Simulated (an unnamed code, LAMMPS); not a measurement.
# Settings and their price: liquid 1,3,5-triphenylbenzene at 473 K (84 atoms)

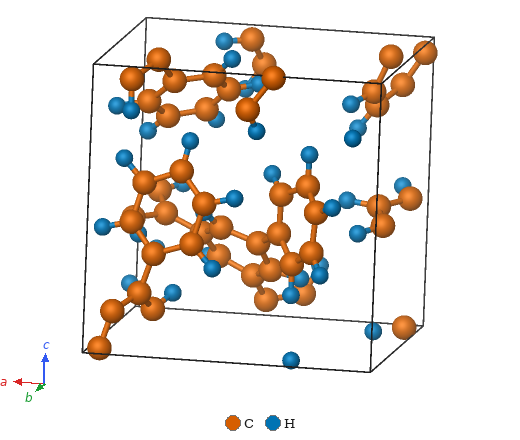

The cell (carbon orange, hydrogen blue). Bonds to atoms that aren't drawn are left out.

Density of this cell: 1.03 g/cm³. The cell holds 84 atoms: 48 C and 36 H. Cell: a = 9.960 Å, b = 9.960 Å, c = 9.960 Å, α = 90.0°, β = 90.0°, γ = 90.0°. 2 1,3,5-triphenylbenzene placed at random, at 1.03 g/cm³; overlaps pushed apart, then 10 ps at 573 K with MMFF94 bonds, angles, torsions, charges and radii (Halgren, J. Comput. Chem. 17, 490 (1996)) in harmonic and 12-6 forms. Snapshot after 20 ps at 473 K and fixed volume.

Geometry: as in the input.

Reference run: Kohn-Sham DFT, PBE+D4, PAW (set soft_2), plane waves (unnamed code), cutoff 420 eV, Γ point, gaussian smearing of 0.025 eV.

```
r.m.s. force component                           : 1.323 eV/Å
pressure                                         : 3.587 GPa
gap (highest filled to lowest empty level) : 3.277 eV
SCF cycles                                       : 9
time                                             : 8.1 s on 4 threads of Arm Neoverse V2, shared host
```

Q: Estimate how much each variant changes the results, and its time and memory.
- dispersion D3(BJ)
- support functions medium
- functional RPBE+D4
- k-mesh 2×2×2
- hamiltonian.xc = "r2scan"

Differences are against the plane-wave reference (Kohn-Sham DFT, PBE+D4, PAW (set soft_2), plane waves), whose r.m.s. force component is 1.32 eV/Å. Energies are set beside the reference only for runs with its functional, potentials and electron count. Times are for 4 threads of Arm Neoverse V2, shared host. The reference's time includes ELF and grids, which some other runs skip.

```csv
run,"Δ force, r.m.s. (meV/Å)",share of r.m.s. force (%),Δ energy (meV/atom),Δ pressure (GPa),Δ gap (eV),cycles,time,host memory (GiB)
reference,-,-,-,-,-,9,8.1 s,0.93
dispersion D3(BJ),12.9,0.973,-,0.116,0,9,6.5 s,0.93
support functions medium,4.42,0.334,-3.46,-0.0234,-2.0e-4,12,57 s,1.5
functional RPBE+D4,67.9,5.13,-,0.447,0.0233,9,7.9 s,0.93
k-mesh 2×2×2,10.8,0.812,-0.159,8.0e-4,-0.0617,9,54 s,4.1
hamiltonian.xc = "r2scan",106,7.99,-,-1.54,0.231,10,26 s,2.3
```

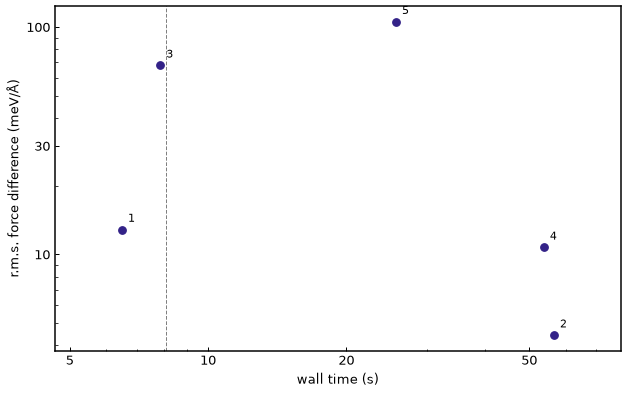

Force difference from the reference against wall time; the dashed line marks the reference's time. Points: 1 dispersion D3(BJ); 2 support functions medium; 3 functional RPBE+D4; 4 k-mesh 2×2×2; 5 hamiltonian.xc = "r2scan".

Among the changes of functional, dispersion, potentials or spin set against this reference that can be judged, functional RPBE+D4 moves the forces most, by 68 meV/Å r.m.s. (5.1 %). Left aside here: hamiltonian.xc = "r2scan" (106 meV/Å). Among numerical settings the force difference runs from 4.4 meV/Å (support functions medium) to 11 meV/Å (k-mesh 2×2×2). At 84 atoms the run with support functions medium takes roughly 7.0 times the time of plane waves (whose run also made extra analyses, so the like-for-like ratio is larger), in 12 SCF cycles against 9. Differences between support functions and plane waves include what basis error the plane-wave run still has. 

[Logs are printed without paths, hosts, clocks, repeated set-up lines and the standing remarks that a program may print on its own settings, such as how far it seeks lower states.]

[Hosts, paths, dates, database ids (printed as entryN), source tags and the programs' standing remarks are cut or masked in the printed files.]

[The MMFF94 radii named for the starting cell were scaled by 0.96; in molecules described by MMFF94, hydrogen bound to N, O or S took a small fixed 12-6 site in their place.]
